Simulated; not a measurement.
**BH8NO2Si2: one molecule under many settings**

Aim: run BH8NO2Si2 under a spread of inputs, and see what each costs and gives.

Method: the settings change from run to run; program: unnamed code, Gaussian basis.

## Step 1: The geometry

The geometry comes from an earlier relaxation with PBE0-D4 in a triple-zeta def2 set; it is a stationary point, not always the lowest conformer.

SMILES `NB(O[SiH3])O[SiH3]`, 14 atoms, charge 0, spin multiplicity 1.

Atoms are counted from 1 here; the program's logs count them from 0.

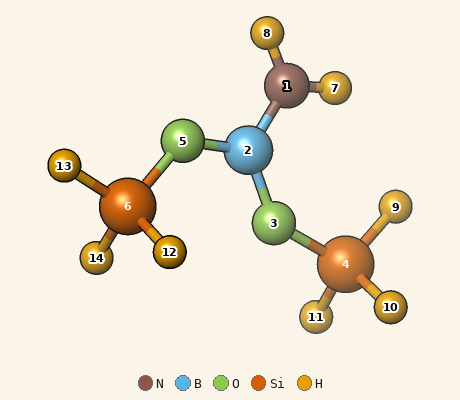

The structure; nitrogen brown, boron blue, oxygen green, silicon orange, hydrogen amber; atoms are numbered from 1 in the order of the file.

As a file:

```xyz
14

N    -1.1046    1.7259    0.0993
B    -0.1943    0.6697    0.2725
O    -0.2146   -0.4637   -0.5106
Si   -1.0854   -1.0473   -1.7675
O     0.7559    0.7589    1.2562
Si    1.9251   -0.3298    1.6576
H    -1.8286    1.7312   -0.5949
H    -1.0735    2.5422    0.6821
H    -2.1810   -0.1055   -2.1338
H    -0.1929   -1.2281   -2.9383
H    -1.6773   -2.3514   -1.3829
H     2.8507   -0.5645    0.5193
H     2.6778    0.2576    2.7921
H     1.3294   -1.6244    2.0777
```

## Step 2: HSE06/pcseg-2

This run has coordinates scaled by 1.05, a grid of angular degree 11, finite nuclei, a point charge of 1.00 e beside it, D3(BJ) with three-body dispersion, the search for lower states set to full.

Contents of in.yaml:

```yaml
crystal:
  periodic: [false, false, false]
  atoms:
    - {symbol: N, position_ang: [-1.159873, 1.812237, 0.104272]}
    - {symbol: B, position_ang: [-0.204038, 0.703177, 0.286112]}
    - {symbol: O, position_ang: [-0.225296, -0.486900, -0.536133]}
    - {symbol: Si, position_ang: [-1.139630, -1.099636, -1.855834]}
    - {symbol: O, position_ang: [0.793679, 0.796840, 1.319034]}
    - {symbol: Si, position_ang: [2.021381, -0.346332, 1.740432]}
    - {symbol: H, position_ang: [-1.920010, 1.817747, -0.624621]}
    - {symbol: H, position_ang: [-1.127126, 2.669286, 0.716230]}
    - {symbol: H, position_ang: [-2.290016, -0.110727, -2.240475]}
    - {symbol: H, position_ang: [-0.202572, -1.289462, -3.085164]}
    - {symbol: H, position_ang: [-1.761211, -2.469008, -1.452045]}
    - {symbol: H, position_ang: [2.993192, -0.592688, 0.545274]}
    - {symbol: H, position_ang: [2.811672, 0.270484, 2.931673]}
    - {symbol: H, position_ang: [1.395882, -1.705572, 2.181589]}
basis:
  gaussian: {orbitals: pcseg-2, final_grid: {core_spheres: 5, valence_spheres: 4, degree: 11}, nuclear_model: gaussian, point_charges: [{charge: 1.00, position_ang: [6.995, 0.105, 0.336]}]}
hamiltonian: {xc: {name: HSE06}, dispersion: d3bjatm}
scf: {lower_state_search: full}
output: {forces: true}
```

Command:

```
> dft run in.yaml --threads 4 --pin off --events-out ev --progress --plain --max-ram 11315MiB
```

What it wrote (excerpt; [...] marks lines left out):

```text
Functional definition: HSE06
  name "HSE06"
  cite "Heyd, Scuseria & Ernzerhof, J. Chem. Phys. 118, 8207 (2003) doi:10.1063/1.1564060"
  cite "Krukau, Vydrov, Izmaylov & Scuseria, J. Chem. Phys. 125, 224106 (2006) doi:10.1063/1.2404663"
  cite "Heyd & Scuseria, J. Chem. Phys. 120, 7274 (2004) doi:10.1063/1.1668634"
  cite "Ernzerhof & Perdew, J. Chem. Phys. 109, 3313 (1998) doi:10.1063/1.476928"
  cite "Perdew, Burke & Ernzerhof, Phys. Rev. Lett. 77, 3865 (1996) doi:10.1103/PhysRevLett.77.3865"
  parent pbe
[...]
  # The whole range is PBE's own exchange, as in plane waves. The composition of these papers is wPBEh.
[...]
1644 factors; their error is unknown
117 factors; integrals over basis functions are off by at most 8.9e-7 eV
[...]
mean field -22139.97716670 eV, -813.6291538609 hartree, gradient 3.3e-5 eV, S^2 0.000000; 0 other end points of the search recorded, 0 dependent functions left out
[...]
reference -22139.97729447 eV, -813.6291585562 hartree; 32, 32 occupied and 268, 268 virtual orbitals, 1644 factors
Total energy: -22140.18649478 eV, -813.6368465256 hartree
Atom 0 at    -1.159873     1.812237     0.104272 Å, force     0.430884    -0.281455     0.160558 eV/Å
Atom 1 at    -0.204038     0.703177     0.286112 Å, force    -0.402701    -0.081914    -0.344175 eV/Å
Atom 2 at    -0.225296    -0.486900    -0.536133 Å, force    -0.753253     1.294813     0.026310 eV/Å
Atom 3 at    -1.139630    -1.099636    -1.855834 Å, force     0.234084     0.453535     0.681098 eV/Å
Atom 4 at     0.793679     0.796840     1.319034 Å, force     0.197513    -1.615621    -1.142218 eV/Å
Atom 5 at     2.021381    -0.346332     1.740432 Å, force    -1.504103     0.729716    -0.160182 eV/Å
Atom 6 at    -1.920010     1.817747    -0.624621 Å, force     1.594132    -0.148872     1.462906 eV/Å
Atom 7 at    -1.127126     2.669286     0.716230 Å, force    -0.073371    -1.690020    -1.179083 eV/Å
Atom 8 at    -2.290016    -0.110727    -2.240475 Å, force     0.877934    -0.746976     0.272174 eV/Å
Atom 9 at    -0.202572    -1.289462    -3.085164 Å, force    -0.636415     0.180362     0.991056 eV/Å
Atom 10 at    -1.761211    -2.469008    -1.452045 Å, force     0.534869     1.077705    -0.242659 eV/Å
Atom 11 at     2.993192    -0.592688     0.545274 Å, force    -0.509336     0.195664     0.790881 eV/Å
Atom 12 at     2.811672     0.270484     2.931673 Å, force    -0.499209    -0.413150    -0.934970 eV/Å
Atom 13 at     1.395882    -1.705572     2.181589 Å, force     0.577849     1.048770    -0.383296 eV/Å
Dipole moment:    -0.549677     0.095635    -0.174733 e Å
```

Run time: 6.5 s. Hardware: 4 threads of Arm Neoverse V2, shared host; peak memory 1 GiB.

Largest force 2.169 eV/Å, dipole 2.81 D.

## Step 3: BHLYP/STO-3G

Options: density fitting with cc-pVTZ-jkfit, a grid of angular degree 23, finite nuclei, D4 dispersion.

Contents of in.yaml:

```yaml
crystal:
  periodic: [false, false, false]
  atoms:
    - {symbol: N, position_ang: [-1.104641, 1.725940, 0.099306]}
    - {symbol: B, position_ang: [-0.194322, 0.669693, 0.272488]}
    - {symbol: O, position_ang: [-0.214567, -0.463714, -0.510603]}
    - {symbol: Si, position_ang: [-1.085362, -1.047273, -1.767461]}
    - {symbol: O, position_ang: [0.755885, 0.758895, 1.256223]}
    - {symbol: Si, position_ang: [1.925125, -0.329840, 1.657554]}
    - {symbol: H, position_ang: [-1.828581, 1.731188, -0.594877]}
    - {symbol: H, position_ang: [-1.073453, 2.542177, 0.682124]}
    - {symbol: H, position_ang: [-2.180967, -0.105454, -2.133786]}
    - {symbol: H, position_ang: [-0.192925, -1.228059, -2.938252]}
    - {symbol: H, position_ang: [-1.677344, -2.351436, -1.382900]}
    - {symbol: H, position_ang: [2.850659, -0.564465, 0.519309]}
    - {symbol: H, position_ang: [2.677783, 0.257604, 2.792070]}
    - {symbol: H, position_ang: [1.329411, -1.624355, 2.077703]}
basis:
  gaussian: {orbitals: STO-3G, fitting: {mean_field: cc-pVTZ-jkfit}, final_grid: {core_spheres: 8, valence_spheres: 7, degree: 23}, nuclear_model: gaussian}
hamiltonian: {xc: {name: BHLYP}, dispersion: d4}
output: {forces: true}
```

The command is unchanged.

What it wrote (excerpt; [...] marks lines left out):

```text
Functional definition: BHLYP
  name "BHLYP"
  cite "Becke, J. Chem. Phys. 98, 1372 (1993) doi:10.1063/1.464304"
  cite "Becke, Phys. Rev. A 38, 3098 (1988) doi:10.1103/PhysRevA.38.3098"
  cite "Lee, Yang & Parr, Phys. Rev. B 37, 785 (1988) doi:10.1103/PhysRevB.37.785"
[...]
798 factors; integrals over basis functions are off by at most 8.5e-4 eV
[...]
mean field -21880.39081827 eV, -804.0895315098 hartree, gradient 2.3e-5 eV, S^2 0.000000; 0 other end points of the search recorded, 0 dependent functions left out
[...]
reference -21880.39093901 eV, -804.0895359471 hartree; 32, 32 occupied and 14, 14 virtual orbitals, 798 factors
Total energy: -21880.78050224 eV, -804.1038521316 hartree
Atom 0 at    -1.104641     1.725940     0.099306 Å, force     0.694338    -0.616588     0.248099 eV/Å
Atom 1 at    -0.194322     0.669693     0.272488 Å, force     0.770417    -1.668638    -0.382345 eV/Å
[...]
Atom 4 at     0.755885     0.758895     1.256223 Å, force    -1.158009     0.923162    -0.500127 eV/Å
Atom 5 at     1.925125    -0.329840     1.657554 Å, force     1.129764    -1.324083     0.205129 eV/Å
Atom 6 at    -1.828581     1.731188    -0.594877 Å, force    -0.859500     0.124278    -0.744958 eV/Å
Atom 7 at    -1.073453     2.542177     0.682124 Å, force    -0.104906     0.976324     0.560470 eV/Å
Atom 8 at    -2.180967    -0.105454    -2.133786 Å, force     0.909861    -0.895160     0.221913 eV/Å
Atom 9 at    -0.192925    -1.228059    -2.938252 Å, force    -0.726102     0.114360     0.970461 eV/Å
Atom 10 at    -1.677344    -2.351436    -1.382900 Å, force     0.516017     1.053936    -0.327265 eV/Å
Atom 11 at     2.850659    -0.564465     0.519309 Å, force    -0.724245     0.156631     0.989003 eV/Å
Atom 12 at     2.677783     0.257604     2.792070 Å, force    -0.636837    -0.508967    -0.969200 eV/Å
Atom 13 at     1.329411    -1.624355     2.077703 Å, force     0.560469     1.051127    -0.327077 eV/Å
Dipole moment:    -0.173428     0.022436    -0.153544 e Å
```

It took 0.45 s on 4 threads of Arm Neoverse V2, shared host.

Largest force 1.877 eV/Å, dipole 1.12 D.

## Step 4: revPBE0/STO-3G

Options: density fitting with cc-pVTZ-jkfit, D3(BJ) with three-body dispersion, the search for lower states set to light.

Changes to in.yaml since step 3:

```diff
@@ -18,4 +18,5 @@
 basis:
-  gaussian: {orbitals: STO-3G, fitting: {mean_field: cc-pVTZ-jkfit}, final_grid: {core_spheres: 8, valence_spheres: 7, degree: 23}, nuclear_model: gaussian}
-hamiltonian: {xc: {name: BHLYP}, dispersion: d4}
+  gaussian: {orbitals: STO-3G, fitting: {mean_field: cc-pVTZ-jkfit}}
+hamiltonian: {xc: {name: revPBE0}, dispersion: d3bjatm}
+scf: {lower_state_search: light}
 output: {forces: true}
```

Same command.

What it wrote (excerpt; [...] marks lines left out):

```text
Functional definition: revPBE0
  name "revPBE0"
  cite "Zhang & Yang, Phys. Rev. Lett. 80, 890 (1998) doi:10.1103/PhysRevLett.80.890"
  cite "Adamo & Barone, J. Chem. Phys. 110, 6158 (1999) doi:10.1063/1.478522"
  cite "Perdew, Burke & Ernzerhof, Phys. Rev. Lett. 77, 3865 (1996) doi:10.1103/PhysRevLett.77.3865"
[...]
798 factors; integrals over basis functions are off by at most 8.5e-4 eV
[...]
mean field -21878.53388991 eV, -804.0212906513 hartree, gradient 1.8e-5 eV, S^2 0.000000; 0 other end points of the search recorded, 0 dependent functions left out
[...]
reference -21878.53391594 eV, -804.0212916079 hartree; 32, 32 occupied and 14, 14 virtual orbitals, 798 factors
Total energy: -21879.17561232 eV, -804.0448735148 hartree
Atom 0 at    -1.104641     1.725940     0.099306 Å, force     0.737151    -0.630860     0.276218 eV/Å
[...]
Atom 4 at     0.755885     0.758895     1.256223 Å, force    -1.136975     1.448744    -0.124370 eV/Å
Atom 5 at     1.925125    -0.329840     1.657554 Å, force     1.207488    -1.467564     0.183783 eV/Å
Atom 6 at    -1.828581     1.731188    -0.594877 Å, force    -1.132681     0.126617    -1.006788 eV/Å
Atom 7 at    -1.073453     2.542177     0.682124 Å, force    -0.105391     1.304786     0.782702 eV/Å
Atom 8 at    -2.180967    -0.105454    -2.133786 Å, force     0.598093    -0.667415     0.089712 eV/Å
Atom 9 at    -0.192925    -1.228059    -2.938252 Å, force    -0.495310     0.058792     0.658492 eV/Å
Atom 10 at    -1.677344    -2.351436    -1.382900 Å, force     0.361524     0.706929    -0.233521 eV/Å
Atom 11 at     2.850659    -0.564465     0.519309 Å, force    -0.461872     0.080001     0.698934 eV/Å
Atom 12 at     2.677783     0.257604     2.792070 Å, force    -0.450742    -0.350012    -0.679355 eV/Å
Atom 13 at     1.329411    -1.624355     2.077703 Å, force     0.423539     0.696250    -0.208050 eV/Å
Dipole moment:    -0.174714     0.043879    -0.140139 e Å
```

Wall time 0.75 s (4 threads of Arm Neoverse V2, shared host).

Largest force 1.928 eV/Å, dipole 1.10 D.

## Step 5: r2SCANh/def2-SVP

Set apart from the defaults: charge -1, multiplicity 2, density fitting with def2-universal-jkfit.

Changes to in.yaml since step 4:

```diff
@@ -18,5 +18,5 @@
 basis:
-  gaussian: {orbitals: STO-3G, fitting: {mean_field: cc-pVTZ-jkfit}}
-hamiltonian: {xc: {name: revPBE0}, dispersion: d3bjatm}
-scf: {lower_state_search: light}
-output: {forces: true}
+  gaussian: {orbitals: def2-SVP, fitting: {mean_field: def2-universal-jkfit}}
+total_charge: -1
+magnetization: {spin_polarized: true, initial_magnetization: 1}
+hamiltonian: {xc: {name: r2SCANh}}
```

Same command.

What it wrote (excerpt; [...] marks lines left out):

```text
Functional definition: r2SCANh
  name "r2SCANh"
  cite "Bursch, Neugebauer, Ehlert & Grimme, J. Chem. Phys. 156, 134105 (2022) doi:10.1063/5.0086040"
  cite "Furness, Kaplan, Ning, Perdew & Sun, J. Phys. Chem. Lett. 11, 8208 (2020) doi:10.1021/acs.jpclett.0c02405"
  cite "Furness, Kaplan, Ning, Perdew & Sun, J. Phys. Chem. Lett. 11, 9248 (2020) doi:10.1021/acs.jpclett.0c03077"
  parent r2scan
[...]
706 factors; integrals over basis functions are off by at most 3.4e-1 eV
[...]
mean field -22134.57514127 eV, -813.4306330876 hartree, gradient 6.9e-5 eV, S^2 0.753635; 1 other end points of the search recorded, 0 dependent functions left out
reference -22134.57515540 eV, -813.4306336070 hartree; 33, 32 occupied and 99, 100 virtual orbitals, 706 factors
Total energy: -22134.57515540 eV, -813.4306336070 hartree
```

Wall time 9 s (4 threads of Arm Neoverse V2, shared host).

⟨S²⟩ 0.754.

[end of part 1 of 2]
